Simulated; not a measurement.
**Single-point calculation, with input and output: BeNi3**

System: BeNi3 (Imm2, 4 atoms in the cell).
Method: DFT PBE, scalar-relativistic, plane waves, PAW, spin-polarised.

The structure derives from a Materials Project entry. Figures and captions count atoms from 1; the log counts them from 0 in places.

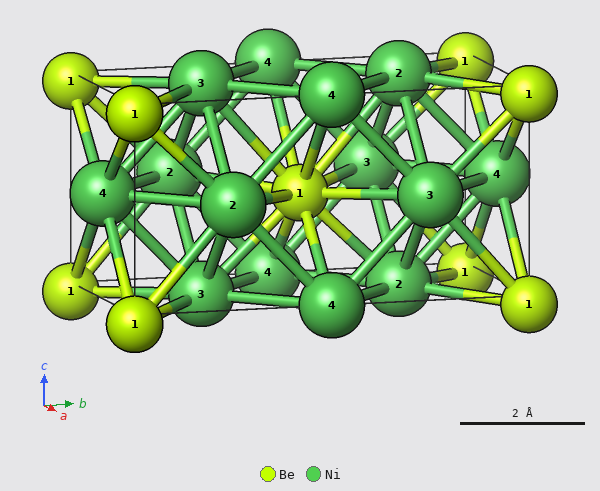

*The structure as given in the input (ball-and-stick view of the cell 2 times as large as that of the calculation, set on its symmetry axes, seen slightly off an axis; atoms are numbered from 1 in the order of the input).*

Summary

```csv
quantity,value
outcome,converged
space group (tolerance 0.01 Å),Imm2 (44)
electrons treated,56
free energy,−17612.5067 eV
Fermi energy,16.315 eV
gap on the k-point mesh,none (metallic)
net moment of the cell,1.17 μB
integrated absolute moment,1.35 μB
pressure,2.42 GPa
largest force (length of the vector),0.642 eV/Å
hardware,"2 threads of Arm Neoverse V2, 24 GiB of memory available, shared host"
wall time,2.3 min (CPU time 4.6 min)
peak memory,1.2 GiB
```

Input
```yaml
crystal:
  lattice:
    - [-1.730419, 1.730419, 3.351915]
    - [1.730419, -1.730419, 3.351915]
    - [1.730419, 1.730419, -3.351915]
  atoms:
    - { symbol: Be, position: [0.0433421038, 0.0, 0.0433421038], spin: -0.02 }
    - { symbol: Ni, position: [0.75, 0.25, 0.5], spin: 0.38 }
    - { symbol: Ni, position: [0.25, 0.75, 0.5], spin: 0.38 }
    - { symbol: Ni, position: [0.5, 0.5, 0.0], spin: 0.5 }
magnetization:
  spin_polarized: true
basis:
  ecutwfc: 420
  fft_grid_basis: typed
kpoints:
  mp_grid: { grid: [14, 14, 14] }
hamiltonian:
  xc: pbe
scf:
  occupations: { method: gaussian, width: 0.05 }
output:
  forces: true
  stress: true
  eigenvalues: true
  bader: true
  write_density: true
  volumetric_format: npy
  populations: true
```

Command:
```bash
dft run input.yaml --threads 2 --pin off --max-ram 5120MiB --backend cpu --events-out ev --progress --plain --runs-dir out
```

Log
```
Engine: dft, aarch64-unknown-linux-gnu
Pseudopotentials: kind: paw
Pseudopotential: Be, paw, valence charge 2, recommended cutoff 420 eV (normal), Be.paw
Pseudopotential: Ni, paw, valence charge 18, recommended cutoff 420 eV (normal), Ni.paw
Functional definition: PBE
  parameter kappa = 0.804
  parameter beta = 0.06672455060314922
  exchange = pbe_x(kappa = kappa, mu = beta*pi^2/3)
  correlation = pbe_c(beta = beta)
Crystal: 4 atoms, lattice volume = 40.147 Å³
Basis set: ecut = 420 eV, 779 PW (Γ), exchange–correlation on 60×60×60 points (8 copies of the dense FFT grid, shifted against one another)
Bands: 35, of which v1, the nominal top of the filled ones, is band 28 counted from 1 (27 counted from 0)
Symmetry: 4 space group operations
Space group: Imm2 (ITA 44), of the structure as read, at distance tolerance 3.4e-5 Å
Magnetic group: BNS 44.229 (UNI 327), of the structure as read, at distance tolerance 3.4e-5 Å
k-points: 428 of 2744 (time reversal used)
Non-local potential: Be, projectors of the file, l = 0: 2, l = 1: 2, l = 2: 1
Non-local potential: Ni, projectors of the file, l = 0: 3, l = 1: 2, l = 2: 3, l = 3: 1
PAW form: soft (Blöchl's): semilocal exchange-correlation on the pseudo side does not see the compensation charge
PAW one-centre angular grid: Be, 110 points (default); XC on 64 Gauss nodes
PAW one-centre angular grid: Ni, 590 points (default); XC on 64 Gauss nodes
Initial density: superposition of atomic densities (chi_scale 0.1, normalization cell)
Starting moments: Σ|m| = 1.28 μB on 4 of 4 sites
Initial wavefunctions: pseudopotential atomic-orbital guess
Functional: x = pbe(κ = 0.804, μ = 0.2195149727645171), c = pbe(β = 0.06672455060314922)
SCF iter   1: F=—  HF=-17610.290517 eV  |F-HF|=—  |Δ(HF+E_count)|=         —  Δρ=9.17e-2 (↑1.70e-2 ↓9.17e-2)  dr2=2.65e0  dr2_m=6.71e-1  M=1.869 μB ∫|m|=2.015 μB  β_m=0.30  ethr=3.10e-3  ⟨swp⟩=5.3  Hψ=104041  notcnv=0  defer=10
Mixer restart at iter 1: flushing history
preconditioner: auto → Kerker (q_TF=auto, 2.884 Å⁻¹)  [metal: Δε(μ)=0.002 eV  Ē_g=7.593 eV  σ=0.050 eV  W_gap=0.02  n_scr=14 (ndim 8)  ℏωp=33.2 eV  f_vac=0.000  D(μ)=2.65/eV (n_scr^D=30)]
spin=Collinear: Kerker preconditioning applied to the charge; magnetization (m = ρ↑ − ρ↓) channel mixes plain (no charge-response kernel on spin).
SCF iter   2: F=—  HF=-17609.465307 eV  |F-HF|=—  |Δ(HF+E_count)|=   8.25e-1  Δρ=3.36e-2 (↑3.36e-2 ↓2.14e-2)  dr2=1.11e-1  dr2_m=2.08e-1  M=1.710 μB ∫|m|=1.873 μB  β_m=0.32  ethr=3.10e-3  ⟨swp⟩=2.4  Hψ=51261  notcnv=0  defer=1539
SCF iter   3: F=—  HF=-17610.564510 eV  |F-HF|=—  |Δ(HF+E_count)|=    1.10e0  Δρ=2.38e-2 (↑2.38e-2 ↓1.08e-2)  dr2=1.47e-1  dr2_m=5.23e-2  M=1.600 μB ∫|m|=1.781 μB  β_m=0.56  ethr=1.99e-4  ⟨swp⟩=2.5  Hψ=49671  notcnv=0  defer=1560
SCF iter   4: F=—  HF=-17612.168244 eV  |F-HF|=—  |Δ(HF+E_count)|=    1.60e0  Δρ=2.89e-2 (↑1.19e-2 ↓2.89e-2)  dr2=4.69e-1  dr2_m=3.35e-2  M=1.297 μB ∫|m|=1.498 μB  β_m=0.78  ethr=1.99e-4  ⟨swp⟩=3.3  Hψ=57128  notcnv=0  defer=1560
SCF iter   5: F=—  HF=-17612.456215 eV  |F-HF|=—  |Δ(HF+E_count)|=   2.88e-1  Δρ=1.16e-2 (↑8.83e-3 ↓1.16e-2)  dr2=1.28e-1  dr2_m=1.50e-3  M=1.204 μB ∫|m|=1.382 μB  β_m=0.70  ethr=1.99e-4  ⟨swp⟩=2.7  Hψ=52306  notcnv=0  defer=1489
SCF iter   6: F=—  HF=-17612.487028 eV  |F-HF|=—  |Δ(HF+E_count)|=   3.08e-2  Δρ=5.80e-3 (↑5.80e-3 ↓4.47e-3)  dr2=3.78e-2  dr2_m=4.22e-4  M=1.193 μB ∫|m|=1.367 μB  β_m=0.66  ethr=1.99e-4  ⟨swp⟩=2.2  Hψ=45473  notcnv=0  defer=1539
SCF iter   7: F=—  HF=-17612.507242 eV  |F-HF|=—  |Δ(HF+E_count)|=   2.02e-2  Δρ=1.82e-3 (↑1.17e-3 ↓1.82e-3)  dr2=2.96e-3  dr2_m=2.82e-4  M=1.150 μB ∫|m|=1.320 μB  β_m=0.83  ethr=6.75e-5  ⟨swp⟩=2.0  Hψ=47392  notcnv=0  defer=1539
SCF iter   8: F=—  HF=-17612.506612 eV  |F-HF|=—  |Δ(HF+E_count)|=   6.30e-4  Δρ=5.91e-4 (↑2.31e-4 ↓5.91e-4)  dr2=1.15e-4  dr2_m=3.65e-5  M=1.172 μB ∫|m|=1.346 μB  β_m=0.90  ethr=5.29e-6  ⟨swp⟩=2.3  Hψ=49227  notcnv=0  defer=1524
SCF iter   9: F=—  HF=-17612.506650 eV  |F-HF|=—  |Δ(HF+E_count)|=   3.80e-5  Δρ=7.44e-4 (↑1.90e-4 ↓7.44e-4)  dr2=2.27e-4  dr2_m=3.22e-5  M=1.172 μB ∫|m|=1.347 μB  β_m=0.90  ethr=2.06e-7  ⟨swp⟩=2.4  Hψ=46912  notcnv=0  defer=1524
SCF iter  10: F=—  HF=-17612.506686 eV  |F-HF|=—  |Δ(HF+E_count)|=   3.59e-5  Δρ=1.83e-4 (↑6.28e-5 ↓1.83e-4)  dr2=1.61e-5  dr2_m=1.55e-6  M=1.173 μB ∫|m|=1.349 μB  β_m=0.95  ethr=2.06e-7  ⟨swp⟩=2.0  Hψ=42233  notcnv=0  defer=1524
SCF iter  11: F=—  HF=-17612.506688 eV  |F-HF|=—  |Δ(HF+E_count)|=   1.63e-6  Δρ=7.61e-5 (↑4.01e-5 ↓7.61e-5)  dr2=3.87e-6  dr2_m=1.43e-7  M=1.173 μB ∫|m|=1.349 μB  β_m=0.97  ethr=2.87e-8  ⟨swp⟩=1.8  Hψ=37408  notcnv=0  defer=1524
SCF iter  12: F=—  HF=-17612.506688 eV  |F-HF|=—  |Δ(HF+E_count)|=   2.47e-7  Δρ=2.58e-5 (↑1.15e-5 ↓2.58e-5)  dr2=3.56e-7  dr2_m=2.04e-8  M=1.174 μB ∫|m|=1.349 μB  β_m=0.99  ethr=6.91e-9  ⟨swp⟩=2.0  Hψ=41252  notcnv=0  defer=1524
SCF iter  13: F=—  HF=-17612.506688 eV  |F-HF|=—  |Δ(HF+E_count)|=   2.91e-8  Δρ=1.18e-5 (↑4.71e-6 ↓1.18e-5)  dr2=7.91e-8  dr2_m=4.78e-9  M=1.174 μB ∫|m|=1.349 μB  β_m=0.97  ethr=6.36e-10  ⟨swp⟩=2.1  Hψ=43255  notcnv=0  defer=1524
SCF iter  14: F=—  HF=-17612.506688 eV  |F-HF|=—  |Δ(HF+E_count)|=   2.40e-9  Δρ=5.14e-6 (↑2.75e-6 ↓5.14e-6)  dr2=1.70e-8  dr2_m=5.66e-10  M=1.174 μB ∫|m|=1.349 μB  β_m=0.83  ethr=1.41e-10  ⟨swp⟩=2.0  Hψ=40894  notcnv=0  defer=1524
SCF iter  15: F=-17612.506688 eV  HF=-17612.506688 eV  |F-HF|=1.24e-10  |Δ(HF+E_count)|=   1.93e-9  Δρ=6.71e-7 (↑2.72e-7 ↓6.71e-7)  dr2=2.24e-10  dr2_m=2.10e-11  M=1.174 μB ∫|m|=1.349 μB  ethr=3.03e-11  ⟨swp⟩=6.9  Hψ=112377  notcnv=0
SCF 1 converged in 15 iterations: F = -17612.506688 eV  dr2 = 2.24e-10
  greatest PAW one-centre occupation: 1.001 electrons in one spin orbital (limit 2), on the Ni atom at site 3 (counted from 0), in its partial waves of l = 1
```

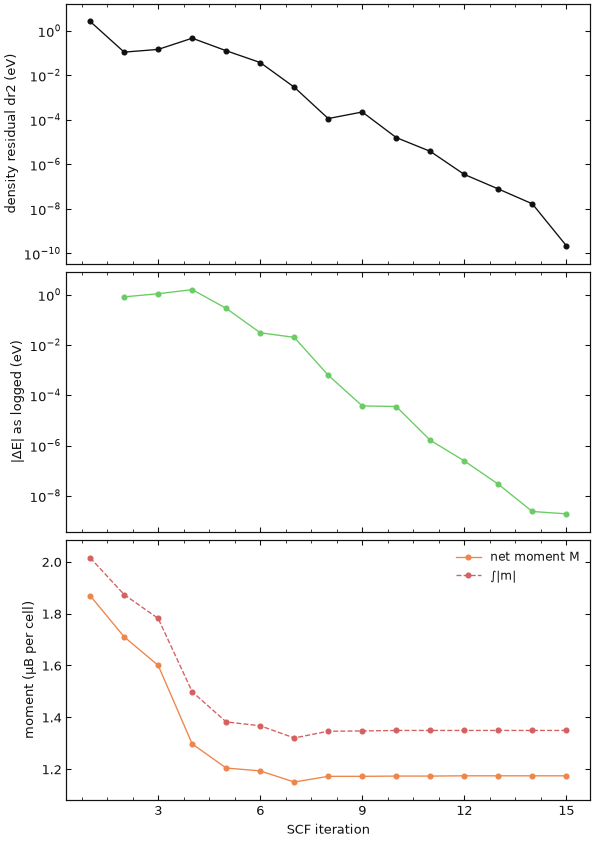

*Convergence of the self-consistent field: density residual dr2, size of the energy change and magnetic moment against the SCF iteration.*

The residual comes down, with one marked jump up, by a factor of about 3, at step 4. The net moment goes from 1.9 to 1.2 μB per cell.

```
SCF converged after 15 iterations
Magnetization: 1.1735 μB (28.5868 up, 27.4132 down)
Absolute magnetization: 1.3503 μB (∫|ρ↑−ρ↓|, with the PAW one-centre terms)
Spin contamination: 0.0129 ħ² per cell (⟨S²⟩ above its minimum at these occupations)
Per-site moments (μB) at R_I (Å): [(-0.019456170418077595, 0.9502336388977838), (0.3818490117159505, 0.9502336388977838), (0.3818490117159506, 0.9502336388977838), (0.4914286453943144, 0.9667009563275658)]
Free energy (F): -17612.506688 eV
Harris-Foulkes:  -17612.506688 eV  (|F-HF|=1.24e-10)
Internal energy: -17612.498903 eV  (E = F + TS)
E sigma→0 (E₀):  -17612.502795 eV
Entropy (-TS):   -0.007785 eV (-1.946 meV/atom)
Fermi energy:    16.315141 eV
--- Per-component energies (eV) ---
  E_band       = -929.835623
  E_kinetic    = 869.882204
  E_local      = -11584.477177  (includes V_loc(G=0)·N_el)
  E_nonlocal   = 1910.514910
  E_hartree    = 4900.953507
  E_xc         = -275.162639
  E_vxc        = -350.224714  (∫ρ·V_xc dr)
  E_paw        = -4948.795912  (= ΣΔE_a)
  E_vpaw       = -1577.437865  (= ΣTr[D̂ρ^β])
  E_aug_tail   = 0.001592  (compensation charges beyond the density's cutoff)
  E_ewald      = -8485.415388
  E_smearing   = -0.007785  (= −TS)
  E_closure    = -0.000000  (closes the sum)
  Σ components = -17612.506688   (vs F -17612.506688, Δ=0.00e0)
--- Forces (eV/Å), atoms counted from 1 ---
  atom   1  Be     0.00000000    -0.64152263     0.00000000
  atom   2  Ni     0.00000000     0.18674158     0.06169051
  atom   3  Ni     0.00000000     0.18674158    -0.06169051
  atom   4  Ni     0.00000000     0.26803842     0.00000000
  max |Σ_I F_I| component: 1.04e-6 eV/Å
--- Stress (GPa, compression-positive) ---
        2.163629       0.000000       0.000000
        0.000000       2.493126       0.000000
        0.000000       0.000000       2.606304
  P = ⅓ Tr σ = 2.4210 GPa (24.210 kbar)
--- Band table (eV; the first three rows and the last of 856) ---
  k-point 0 ↑: bands = ["-87.2251", "-87.0846", "-87.0608", "-47.6782", "-47.6132", "-47.6058", "-47.5551", "-47.5528", "-47.4261", "-47.4182", "-47.4039", "-47.3927", "6.7812", "12.0793", "12.2659", "12.5396", "12.9981", "13.0063", "13.5152", "13.5232", "13.5713", "14.8453", "15.2403", "15.2950", "15.4516", "15.4676", "15.6800", "16.1244", "17.9905", "21.7818", "21.8212", "23.4442", "23.4657", "24.8568", "25.4179"]
  k-point 1 ↑: bands = ["-87.2249", "-87.0841", "-87.0614", "-47.6791", "-47.6140", "-47.6065", "-47.5527", "-47.5469", "-47.4299", "-47.4212", "-47.4028", "-47.3935", "6.9087", "12.1354", "12.3248", "12.5275", "12.9573", "13.0427", "13.4793", "13.5199", "13.5925", "14.8597", "15.1881", "15.2399", "15.2902", "15.4158", "15.6280", "16.0618", "18.3619", "21.2341", "21.7155", "22.4999", "23.1910", "25.4200", "25.4923"]
  k-point 2 ↑: bands = ["-87.2242", "-87.0828", "-87.0634", "-47.6816", "-47.6168", "-47.6075", "-47.5477", "-47.5284", "-47.4472", "-47.4240", "-47.3991", "-47.3959", "7.2865", "12.2889", "12.4185", "12.4992", "12.9296", "13.1584", "13.3486", "13.5227", "13.6553", "14.7217", "14.8969", "15.1291", "15.2582", "15.2748", "15.4860", "15.9617", "19.2188", "20.1450", "21.0940", "21.5380", "22.6615", "25.1633", "26.6295"]
  k-point 427 ↓: bands = ["-86.6146", "-86.6103", "-86.5862", "-47.1171", "-47.1155", "-47.0315", "-47.0055", "-47.0008", "-46.9780", "-46.9735", "-46.9371", "-46.9352", "9.6448", "9.9191", "11.9545", "12.7588", "13.0544", "13.0574", "13.4317", "14.7783", "14.9432", "15.2954", "15.3053", "15.7159", "15.9781", "16.3673", "16.3702", "16.3850", "16.7287", "17.2636", "17.3527", "24.5512", "24.8179", "27.1645", "28.9616"]
--- Löwdin populations: 4 sites ---
  site symbol       q [e]    m [muB]
     0     Be      0.9944    -0.0047
     1     Ni     17.9458     0.3757
     2     Ni     17.9458     0.3757
     3     Ni     17.9242     0.4900
  spilling = 0.021248 (of n_electrons = 56.000000)
--- Bader charges: 4 sites ---
  site symbol  charge [e]  shift [e]    m [muB]
     0     Be      1.3740     0.0000    -0.0119
     1     Ni     -0.4796     0.0000     0.3610
     2     Ni     -0.4796     0.0000     0.3610
     3     Ni     -0.4148     0.0000     0.4634
  estimated error of the sums over rays = 4.0e-4 e
```

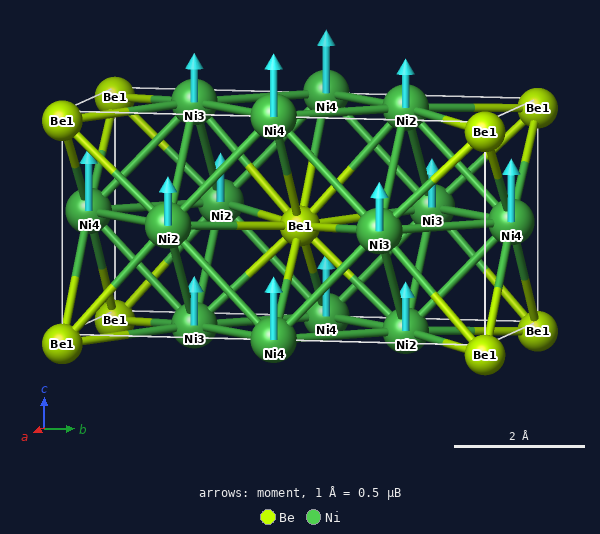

*Magnetic moments of the sites as teal arrows (ball-and-stick view of the cell 2 times as large as that of the calculation, set on its symmetry axes, seen slightly off an axis; atoms are numbered from 1 in the order of the input); small moments hardly show. The run is collinear, so the axis drawn is arbitrary.*

Site moments: Ni4 (0.49 μB); Ni2, Ni3 (0.38 μB). They are counted near the atoms and needn't add up to the moment of the cell.

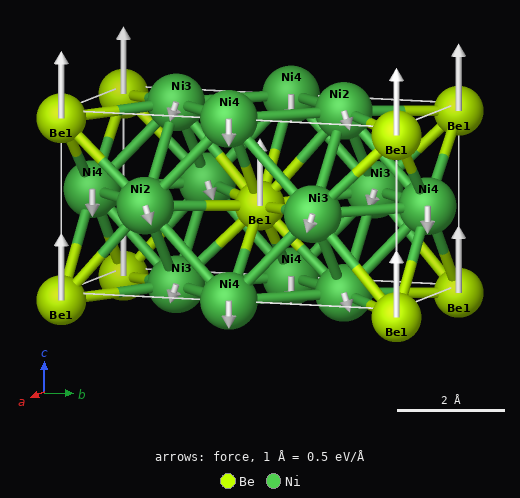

*Forces on the atoms as white arrows (ball-and-stick view of the cell 2 times as large as that of the calculation, set on its symmetry axes, seen slightly off an axis; atoms are numbered from 1 in the order of the input).*

The largest act on Be1 (0.64 eV/Å); Ni4 (0.27 eV/Å); Ni2, Ni3 (0.20 eV/Å). The geometry is not a stationary point of this energy.

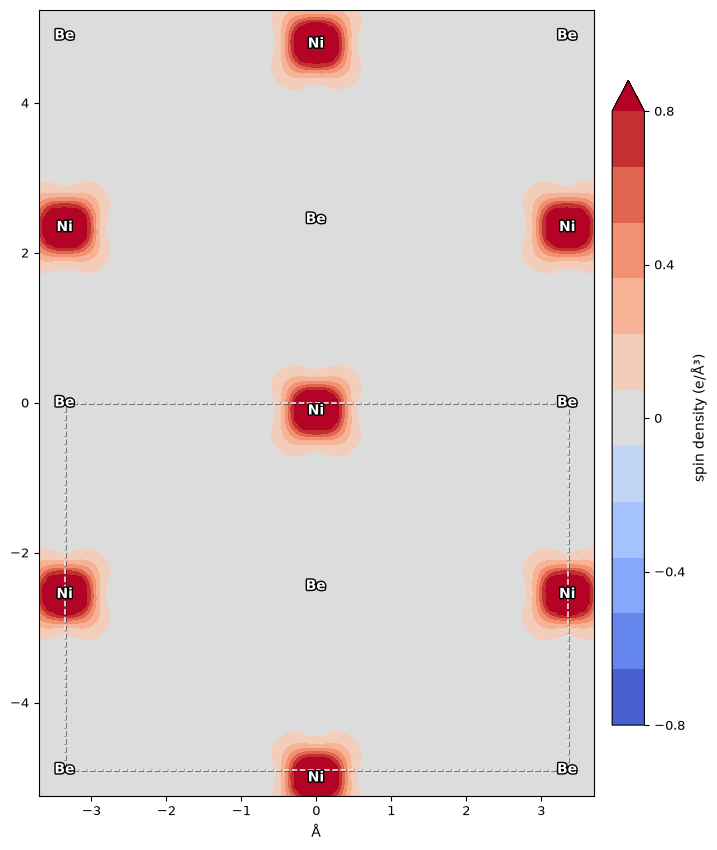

*Spin density (up minus down) on the (101) plane of the conventional cell.*

Atoms in the plane: Be and Ni. The cell of the calculation (4 atoms) carries 1.2 μB net. In a PAW calculation such maps are meaningful between the atoms, not at the nuclei.

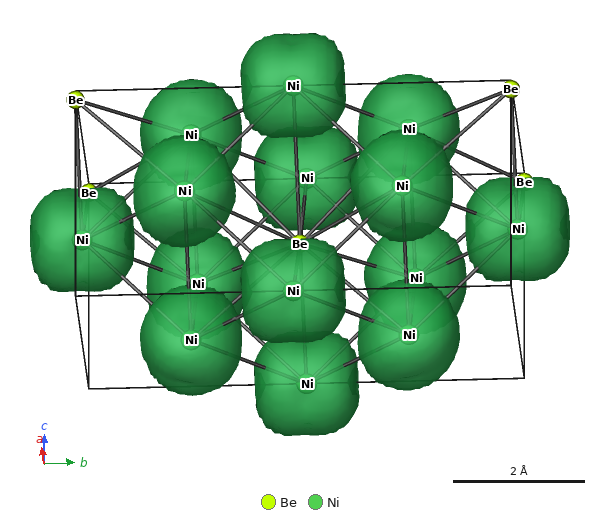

*Isosurface of the spin density at +0.02 e/Å³ (green), seen at an oblique angle. Sticks mark near contacts. The outline is the cell set on symmetry axes.*

The cell of the calculation (4 atoms) carries 1.2 μB net.
